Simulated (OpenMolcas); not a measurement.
## Co²⁺: multiconfigurational calculation

System: Co²⁺, among 6 point charges of −1 e at 1.9 Å, octahedron (Oh), whose field is part of the energies.
Method: state-averaged CASSCF, active space 7 electrons in the shell 3d, basis ANO-RCC-VTZP, DKH2 scalar Hamiltonian, spin-orbit coupling by RASSI with atomic mean-field integrals (OpenMolcas).

Results in brief:

| quantity | value |
| --- | --- |
| outcome | converged |
| energy of the lowest spin-free term | −1394.36495 hartree |
| energy of the lowest spin-orbit level | −1394.36832 hartree |
| largest spread among components of a term | 0.0 cm⁻¹ |
| hardware | 1 thread of Arm Neoverse V1, 24 GiB of memory available, shared host |
| wall time | 11 s |

Notes:

Without dynamic correlation the splittings between terms come out too large, often by 20 to 50 %. Caveats: point charges lack covalency, field too small at true ligand charges; small active space favours high spin, ground spin may be wrong.

Input file:
```
&GATEWAY
Coord
1

Co 0.0 0.0 0.0
Basis=ANO-RCC-VTZP
Group=XYZ
NoMove
AngMom=0.0 0.0 0.0
AMFI
XField
3 Angstrom 0
1.900000 0.000000 0.000000 -1.000000
0.000000 1.900000 0.000000 -1.000000
0.000000 0.000000 1.900000 -1.000000
&SEWARD
&RASSCF
FileOrb=start.orb
Symmetry=1
Spin=4
nActEl=7 0 0
Inactive=3 6
Ras2=5 0
CIRoot=10 10 1
SDav=10
CIMx=300
Iter=120 100
PrWF=0.3
OrbListing=Nothing
MaxOrb=0
>>> COPY $Project.JobIph JOB001
&RASSCF
FileOrb=start.orb
Symmetry=1
Spin=2
nActEl=7 0 0
Inactive=3 6
Ras2=5 0
CIRoot=40 40 1
SDav=40
CIMx=300
Iter=120 100
PrWF=0.3
OrbListing=Nothing
MaxOrb=0
>>> COPY $Project.JobIph JOB002
&RASSI
NrOfJobIphs=2 10 40
1 2 3 4 5 6 7 8 9 10
1 2 3 4 5 6 7 8 9 10 11 12 13 14 15 16 17 18 19 20 21 22 23 24 25 26 27
28 29 30 31 32 33 34 35 36 37 38 39 40
IphNames
JOB001
JOB002
EJob
SpinOrbit
DIPRint=1.0
SOCoupling=1000.0
Subsets=2
Property=9
'ANGMOM' 1 'ANGMOM' 2 'ANGMOM' 3 'MLTPL  1' 1 'MLTPL  1' 2 'MLTPL  1' 3
'AMFI' 1 'AMFI' 2 'AMFI' 3
SOProperty=3
'ANGMOM' 1 'ANGMOM' 2 'ANGMOM' 3
```

The file start.orb holds starting orbitals from an earlier step. A driver script formed the levels outside the program, from RASSI's spin-orbit matrix and the active-space energies, averaged over the components of each term or state.

Command:
```bash
OMP_NUM_THREADS=1 MOLCAS_MEM=1689 MOLCAS_PROJECT=a pymolcas a.inp > a.log  # once for each step of the input, in one work folder
```

Log (extracts):
```
--- SEWARD ---
Basis set label: CO.ANO-RCC...6S5P3D2F1G.

      Electronic valence basis set:
      ------------------
      Associated Effective Charge  27.000000 au
      Associated Actual Charge     27.000000 au
      Nuclear Model: Point charge

      Shell  nPrim  nBasis  Cartesian Spherical Contaminant
         s      21       6        X
         p      15       5        X
         d      10       3                 X
         f       6       2                 X
         g       4       1                 X
                  Relativistic Douglas-Kroll-Hess integrals:
                    - DKH order of Hamiltonian: 2
                    - DKH order of Properties : 0
                  Atomic mean-field integrals
--- RASSCF ---
Wave function specifications:
      -----------------------------

      Number of closed shell electrons          18
      Number of electrons in active shells       7
      Max number of holes in RAS1 space          0
      Max nr of electrons in RAS3 space          0
      Number of inactive orbitals                9
      Number of active orbitals                  5
      Number of secondary orbitals              45
      Spin quantum number                      1.5
      State symmetry                             1
Orbital specifications:
      -----------------------

      Symmetry species                           1   2
                                                ag  au
      Frozen orbitals                            0   0
      Inactive orbitals                          3   6
      Active orbitals                            5   0
      RAS1 orbitals                              0   0
      RAS2 orbitals                              5   0
      RAS3 orbitals                              0   0
      Secondary orbitals                        22  23
      Deleted orbitals                           0   0
      Number of basis functions                 30  29
      Number of CSFs                            10
      Number of root(s) required                10
      Iter CI   SX   CI       RASSCF       Energy    max ROT     max BLB   max BLB  Level Ln srch  Step   QN
          iter iter root      energy       change     param      element    value   shift minimum  type update
 Nr of preliminary CI iterations:   1
      Total energies have been shifted. Add                -1000.00 au
        1   1    8    0  -394.27280126    0.00E+00  -8.39E-02    6  14 1  2.40E-01*  0.24   0.00    SX    NO
        2   1    9    0  -394.30660610   -3.38E-02*  4.03E-02    4  10 2  1.97E-01*  0.49   0.00    SX    NO
        3   1    8    0  -394.32208887   -1.55E-02* -2.67E-02    6  12 2 -1.05E-01*  0.33   0.00    SX    NO
        4   1    8    0  -394.32654963   -4.46E-03* -1.74E-02    4  10 2  7.28E-02*  0.43   0.00    SX    NO
        5   1    8    0  -394.32884138   -2.29E-03* -6.50E-03    6  12 2 -4.69E-02*  0.36   0.61    QN   YES
        6   1    6    0  -394.33041084   -1.57E-03*  2.65E-04    6  12 2 -8.38E-04*  0.39   1.01    QN   YES
        7   1    6    0  -394.33041157   -7.33E-07*  1.17E-04    8  16 1  1.85E-04*  0.39   1.30    QN   YES
        8   1    5    0  -394.33041165   -8.27E-08* -1.42E-05    6  12 2  4.66E-05   0.39   1.12    QN   YES
        9   1    4    0  -394.33041166   -2.45E-09   1.83E-06    5  11 2  1.05E-05   0.39   1.11    QN   YES
      Convergence after  9 iterations
       10   1    4    0  -394.33041166   -6.30E-11   1.83E-06    6  19 1 -6.70E-07   0.39   1.11    QN   YES
      Natural orbitals and occupation numbers for root  1
      sym 1:   1.150286   1.849714   1.000000   1.849714   1.150286
      Natural orbitals and occupation numbers for root  2
      sym 1:   1.000000   1.150376   1.150376   1.849624   1.849624
      Natural orbitals and occupation numbers for root  3
      sym 1:   1.849402   1.849402   1.150598   1.150598   1.000000
::    RASSCF root number  1 Total energy:  -1394.36495168
::    RASSCF root number  2 Total energy:  -1394.36495168
::    RASSCF root number  3 Total energy:  -1394.36495168
::    RASSCF root number  4 Total energy:  -1394.35274680
::    RASSCF root number  5 Total energy:  -1394.35274680
::    RASSCF root number  6 Total energy:  -1394.35274680
::    RASSCF root number  7 Total energy:  -1394.33771511
::    RASSCF root number  8 Total energy:  -1394.27110200
::    RASSCF root number  9 Total energy:  -1394.27110200
::    RASSCF root number 10 Total energy:  -1394.27110200
--- RASSCF ---
Wave function specifications:
      -----------------------------

      Number of closed shell electrons          18
      Number of electrons in active shells       7
      Max number of holes in RAS1 space          0
      Max nr of electrons in RAS3 space          0
      Number of inactive orbitals                9
      Number of active orbitals                  5
      Number of secondary orbitals              45
      Spin quantum number                      0.5
      State symmetry                             1
Orbital specifications:
      -----------------------

      Symmetry species                           1   2
                                                ag  au
      Frozen orbitals                            0   0
      Inactive orbitals                          3   6
      Active orbitals                            5   0
      RAS1 orbitals                              0   0
      RAS2 orbitals                              5   0
      RAS3 orbitals                              0   0
      Secondary orbitals                        22  23
      Deleted orbitals                           0   0
      Number of basis functions                 30  29
      Number of CSFs                            40
      Number of root(s) required                40
      Iter CI   SX   CI       RASSCF       Energy    max ROT     max BLB   max BLB  Level Ln srch  Step   QN
          iter iter root      energy       change     param      element    value   shift minimum  type update
 Nr of preliminary CI iterations:   1
      Total energies have been shifted. Add                -1000.00 au
        1   1    7    0  -394.20901575    0.00E+00  -5.37E-03    6  14 1 -1.61E-02*  0.39   0.00    SX    NO
        2   1    8    0  -394.20927875   -2.63E-04* -1.96E-03    4  12 2 -1.44E-02*  0.37   0.00    SX    NO
        3   1    8    0  -394.20933456   -5.58E-05*  1.76E-03    4  12 2  6.35E-03*  0.38   0.00    SX    NO
        4   1    8    0  -394.20935650   -2.19E-05*  1.07E-03    4  12 2 -5.10E-03*  0.37   0.00    SX    NO
        5   1    7    0  -394.20936606   -9.55E-06* -4.28E-04    4  12 2  3.23E-03*  0.38   0.60    LS   YES
        6   1    6    0  -394.20937401   -7.95E-06* -3.97E-05    4  12 2 -1.14E-04*  0.38   1.00    QN   YES
        7   1    5    0  -394.20937404   -3.27E-08* -2.65E-05    4  12 2 -3.15E-05   0.38   1.54    QN   YES
        8   1    4    0  -394.20937404   -5.01E-09   1.86E-06    4  12 2  5.12E-06   0.38   1.02    QN   YES
      Convergence after  8 iterations
        9   1    4    0  -394.20937404   -4.66E-11   1.86E-06    4  12 2  1.76E-06   0.38   1.02    QN   YES
      Natural orbitals and occupation numbers for root  1
      sym 1:   1.116589   1.830212   0.456185   1.830687   1.766327
      Natural orbitals and occupation numbers for root  2
      sym 1:   1.851823   1.787939   1.116589   1.787464   0.456185
      Natural orbitals and occupation numbers for root  3
      sym 1:   1.443485   1.611582   0.971561   1.611036   1.362336
::    RASSCF root number  1 Total energy:  -1394.28051882
::    RASSCF root number  2 Total energy:  -1394.28051882
::    RASSCF root number  3 Total energy:  -1394.27450857
::    RASSCF root number  4 Total energy:  -1394.27450857
::    RASSCF root number  5 Total energy:  -1394.27450857
::    RASSCF root number  6 Total energy:  -1394.27422245
::    RASSCF root number  7 Total energy:  -1394.27422245
::    RASSCF root number  8 Total energy:  -1394.27422245
::    RASSCF root number  9 Total energy:  -1394.26930537
::    RASSCF root number 10 Total energy:  -1394.24854566
::    RASSCF root number 11 Total energy:  -1394.24854566
::    RASSCF root number 12 Total energy:  -1394.24854566
::    RASSCF root number 13 Total energy:  -1394.24526635
::    RASSCF root number 14 Total energy:  -1394.24526635
::    RASSCF root number 15 Total energy:  -1394.24526635
::    RASSCF root number 16 Total energy:  -1394.24362554
::    RASSCF root number 17 Total energy:  -1394.24362554
::    RASSCF root number 18 Total energy:  -1394.24362554
::    RASSCF root number 19 Total energy:  -1394.24086997
::    RASSCF root number 20 Total energy:  -1394.24086997
::    RASSCF root number 21 Total energy:  -1394.23323019
::    RASSCF root number 22 Total energy:  -1394.23323019
::    RASSCF root number 23 Total energy:  -1394.23323019
::    RASSCF root number 24 Total energy:  -1394.23171521
::    RASSCF root number 25 Total energy:  -1394.23171521
::    RASSCF root number 26 Total energy:  -1394.22922424
::    RASSCF root number 27 Total energy:  -1394.22922424
::    RASSCF root number 28 Total energy:  -1394.22922424
::    RASSCF root number 29 Total energy:  -1394.15983102
::    RASSCF root number 30 Total energy:  -1394.15983102
--- RASSI ---
SPIN-FREE ENERGIES:
  (Shifted by EMIN (a.u.) =      -1394.3649516817)

 SF State       Relative EMIN(au)   Rel lowest level(eV)    D:o, cm**(-1)      L_eff

     1             0.0000000000        0.0000000000              0.0000         3.0
     2             0.0000000000        0.0000000000              0.0000         3.0
     3             0.0000000000        0.0000000000              0.0000         3.0
     4             0.0122048815        0.3321117438           2678.6619         3.0
     5             0.0122048815        0.3321117438           2678.6619         3.0
     6             0.0122048815        0.3321117438           2678.6619         3.0
     7             0.0272365742        0.7411449409           5977.7371         3.0
    11             0.0844328647        2.2975352928          18530.8719         4.0
    12             0.0844328647        2.2975352928          18530.8719         4.0
    13             0.0904431098        2.4610823941          19849.9682         4.0
    14             0.0904431098        2.4610823941          19849.9682         4.0
    15             0.0904431098        2.4610823941          19849.9682         4.0
    16             0.0907292306        2.4688681386          19912.7644         4.1
    17             0.0907292306        2.4688681386          19912.7644         4.1
    18             0.0907292306        2.4688681386          19912.7644         4.1
    10             0.0938496777        2.5537798297          20597.6234         1.0
     8             0.0938496777        2.5537798297          20597.6234         1.0
     9             0.0938496777        2.5537798297          20597.6234         1.0
    19             0.0956463152        2.6026688266          20991.9398         4.0
    20             0.1164060227        3.1675692454          25548.1689         2.8
    21             0.1164060227        3.1675692454          25548.1689         2.8
    22             0.1164060227        3.1675692454          25548.1689         2.8
    23             0.1196853318        3.2568037916          26267.8941         4.9
    24             0.1196853318        3.2568037916          26267.8941         4.9
    25             0.1196853318        3.2568037916          26267.8941         4.9
    26             0.1213261460        3.3014526203          26628.0112         4.6
    27             0.1213261460        3.3014526203          26628.0112         4.6
    28             0.1213261460        3.3014526203          26628.0112         4.6
    29             0.1240817159        3.3764354981          27232.7889         4.9
    30             0.1240817159        3.3764354981          27232.7889         4.9
    31             0.1317214895        3.5843243272          28909.5253         4.1
    32             0.1317214895        3.5843243272          28909.5253         4.1
    33             0.1317214895        3.5843243272          28909.5253         4.1
    34             0.1332364712        3.6255490802          29242.0254         2.2
    35             0.1332364712        3.6255490802          29242.0254         2.2
    36             0.1357274417        3.6933318396          29788.7302         2.7
    37             0.1357274417        3.6933318396          29788.7302         2.7
    38             0.1357274417        3.6933318396          29788.7302         2.7
    39             0.2051206656        5.5816176584          45018.7825         3.0
    40             0.2051206656        5.5816176584          45018.7825         3.0
Eigenvalues of complex Hamiltonian:
   -----------------------------------
  (Shifted by EMIN (a.u.) =      -1394.3649516817)

 SO State       Relative EMIN(au)   Rel lowest level(eV)    D:o, cm**(-1)     J-value

     1            -0.0033670784        0.0000000000              0.0000         3.5
     2            -0.0033670784        0.0000000000              0.0000         3.5
     3            -0.0018568822        0.0410945335            331.4498         2.8
     4            -0.0018568822        0.0410945335            331.4498         2.8
     5            -0.0018568822        0.0410945335            331.4498         3.8
     6            -0.0018568822        0.0410945335            331.4498         3.6
     7             0.0007046644        0.1107977661            893.6443         2.9
     8             0.0007046644        0.1107977661            893.6443         2.7
     9             0.0007046644        0.1107977661            893.6443         2.9
    10             0.0007046644        0.1107977661            893.6443         2.7
    11             0.0016101813        0.1354381380           1092.3823         2.4
    12             0.0016101813        0.1354381380           1092.3823         2.4
    13             0.0116510320        0.4086636043           3296.0943         2.9
    14             0.0116510320        0.4086636043           3296.0943         2.9
    15             0.0120277432        0.4189144384           3378.7728         2.6
    16             0.0120277432        0.4189144384           3378.7728         2.6
    17             0.0120277432        0.4189144384           3378.7728         3.0
    18             0.0120277432        0.4189144384           3378.7728         3.0
    19             0.0126177665        0.4349697910           3508.2680         2.4
    20             0.0126177665        0.4349697910           3508.2680         2.4
    21             0.0126177665        0.4349697910           3508.2680         2.4
    22             0.0126177665        0.4349697910           3508.2680         2.4
    23             0.0133097777        0.4538003751           3660.1469         2.4
    24             0.0133097777        0.4538003751           3660.1469         2.4
    25             0.0277789070        0.8475254389           6835.7537         2.4
    26             0.0277789070        0.8475254389           6835.7537         2.5
    27             0.0277789070        0.8475254389           6835.7537         2.5
    28             0.0277789070        0.8475254389           6835.7537         2.4
    29             0.0836737862        2.3685025870          19103.2617         3.1
    30             0.0836737862        2.3685025870          19103.2617         3.1
    31             0.0836737862        2.3685025870          19103.2617         3.7
    32             0.0836737862        2.3685025870          19103.2617         3.7
    33             0.0885087734        2.5000692909          20164.4187         2.9
    34             0.0885087734        2.5000692909          20164.4187         2.9
    35             0.0885087734        2.5000692910          20164.4187         4.2
    36             0.0885087734        2.5000692910          20164.4187         4.2
    37             0.0914352683        2.5797032755          20806.7101         2.7
    38             0.0914352683        2.5797032755          20806.7101         2.7
    39             0.0914352683        2.5797032753          20806.7101         3.3
    40             0.0914352683        2.5797032753          20806.7101         3.3
    41             0.0914496571        2.5800948134          20809.8681         3.5
Weights of the five most important spin-orbit-free states for each spin-orbit state.

 SO State  Total energy (au)           Spin-free states, spin, and weights
 -------------------------------------------------------------------------------------------------------
    1        -0.003367       3 1.5  0.3297    1 1.5  0.3297    2 1.5  0.3297    4 1.5  0.0031    6 1.5  0.0031
    2        -0.003367       3 1.5  0.3297    1 1.5  0.3297    2 1.5  0.3297    6 1.5  0.0031    4 1.5  0.0031
    3        -0.001857       3 1.5  0.5150    2 1.5  0.2940    1 1.5  0.1513    4 1.5  0.0149    5 1.5  0.0133
    4        -0.001857       3 1.5  0.4176    2 1.5  0.4015    1 1.5  0.1412    4 1.5  0.0143    5 1.5  0.0142
    5        -0.001857       1 1.5  0.5310    2 1.5  0.2303    3 1.5  0.1990    6 1.5  0.0161    5 1.5  0.0112
    6        -0.001857       1 1.5  0.4569    2 1.5  0.3546    3 1.5  0.1487    6 1.5  0.0151    5 1.5  0.0123
    7         0.000705       3 1.5  0.4356    2 1.5  0.3623    1 1.5  0.1220    6 1.5  0.0408    5 1.5  0.0200
    8         0.000705       3 1.5  0.4141    1 1.5  0.3888    2 1.5  0.1170    5 1.5  0.0344    4 1.5  0.0241
    9         0.000705       2 1.5  0.4966    1 1.5  0.2239    3 1.5  0.1994    6 1.5  0.0326    4 1.5  0.0278
   10         0.000705       1 1.5  0.4918    2 1.5  0.2506    3 1.5  0.1774    4 1.5  0.0348    5 1.5  0.0320
   11         0.001610       3 1.5  0.3285    1 1.5  0.3285    2 1.5  0.3285    6 1.5  0.0047    5 1.5  0.0047
   12         0.001610       3 1.5  0.3285    2 1.5  0.3285    1 1.5  0.3285    6 1.5  0.0047    5 1.5  0.0047
```

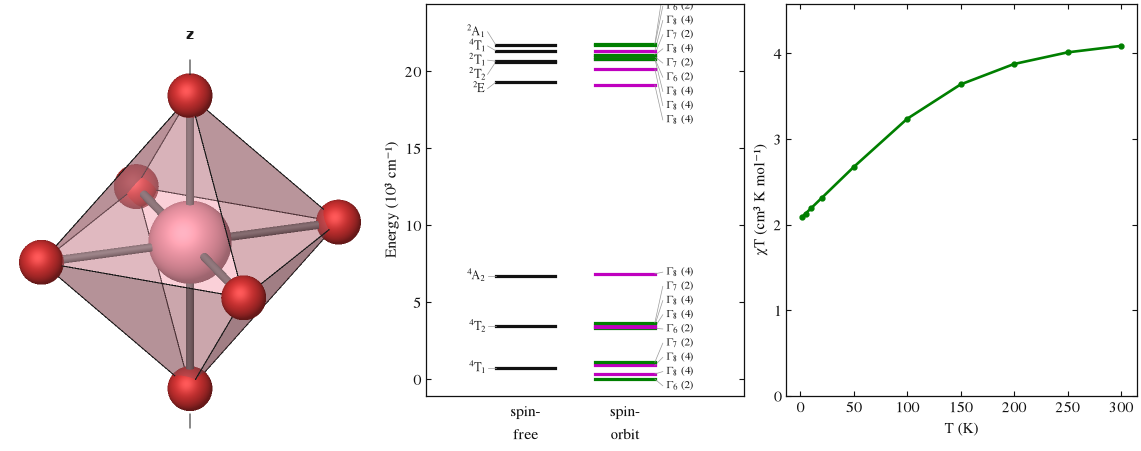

*Co²⁺ (3d⁷) among 6 point charges of −1 e at 1.9 Å, arranged as: octahedron (Oh), with its levels and susceptibility. Labels give the representation in O, Td, D4 or D3 as the site allows (double group for half-integer spin) where it could be assigned and, in brackets, the degeneracy; spin-free states, where drawn, share the zero of the spin-orbit levels. Powder susceptibility by Van Vleck's formula.*

The ground level is Γ₆, a Kramers doublet, 100 % from states of spin multiplicity 4. Its principal g values are 4.70, 4.70 and 4.70, isotropic. The next level lies at 331 cm⁻¹ (Γ₈). The lowest spin-free state is ⁴T₁, from the free-ion F term; of the same spin there follow at 2,680 cm⁻¹ (⁴T₂), 5,980 cm⁻¹ (⁴A₂) and 20,600 cm⁻¹ (⁴T₁) above it. χT is 2.09 cm³ K mol⁻¹ at 2 K and 4.09 at 300 K, an effective moment of 5.72 μB.
